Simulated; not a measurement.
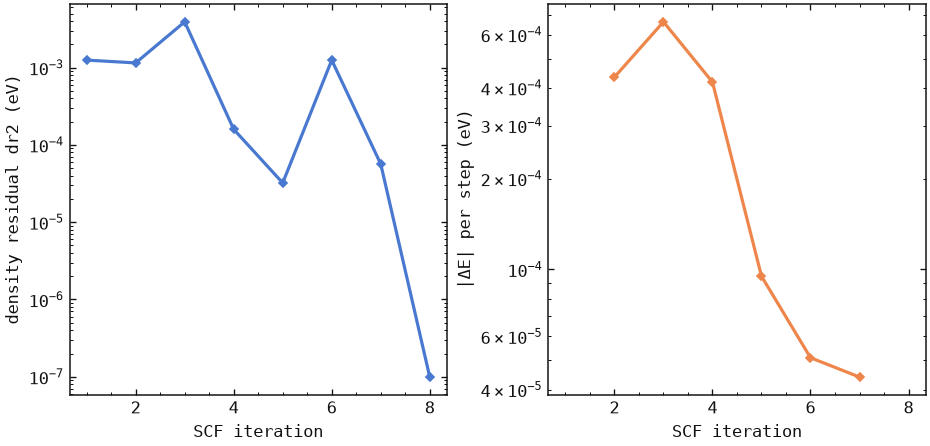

The plot shows the SCF iterations of a calculation: density residual dr2, step-to-step change of the Harris–Foulkes energy. The run starts from the density of an earlier run. Energy differences below 3 × 10⁻⁶ eV aren't drawn.

Program: an electronic-structure code.

```
crystal:
  lattice:
    - [3.4907739469, 0.0, 0.0]
    - [-1.7453869734, 3.0230989169, 0.0]
    - [0.0, 0.0, 5.2660131998]
  atoms:
    - { symbol: Ni, position: [0.0, 0.0, 0.0122852752], spin: 0.53, spin_axis: [1.0, 1.0, 0.0] }
    - { symbol: Ni, position: [0.0, 0.0, 0.5122480341], spin: 0.53, spin_axis: [-1.0, -1.0, 0.0] }
    - { symbol: S, position: [0.3333333333, 0.6666666667, 0.2627274516] }
    - { symbol: S, position: [0.6666666667, 0.3333333333, 0.7627392391] }
basis:
  ecutwfc: 420
  ecutrho_ratio: 4
kpoints:
  mp_grid: { grid: [12, 12, 6] }
hamiltonian:
  xc: pbe
scf:
  occupations: { method: gaussian, width: 0.05 }
  lower_state_search: "off"
  convergence: { dr2_threshold: 1.0e-09 }
output:
  forces: true
  stress: true
  eigenvalues: true
  populations: true
magnetization:
  noncollinear: true
  spin_orbit: true
checkpoint:
  read: start.run
  write: ck
  compress: false
  write_wavefunctions: false
  write_every: 100000
```

Command:
```bash
dft run input.yaml --threads 4 --pin off --max-ram 9216MiB --backend cpu --events-out ev --progress --plain --runs-dir out
```

Did the calculation converge?

Answer. It did not finish: the time limit cut it off after 8 iterations. The residual goes from 1.2 × 10⁻³ at the first step to 10⁻⁷ at the last. From the first spectrum the program read the system as a metal and chose the Kerker preconditioner.

The PBE single point with spin-orbit coupling behind this (4 atoms in its input) was stopped at its time limit after 2.5 min of wall time on 4 threads of Arm Neoverse V2, with a peak memory of 3.8 GiB. The host was shared, so the time is rough. The program was a development build.
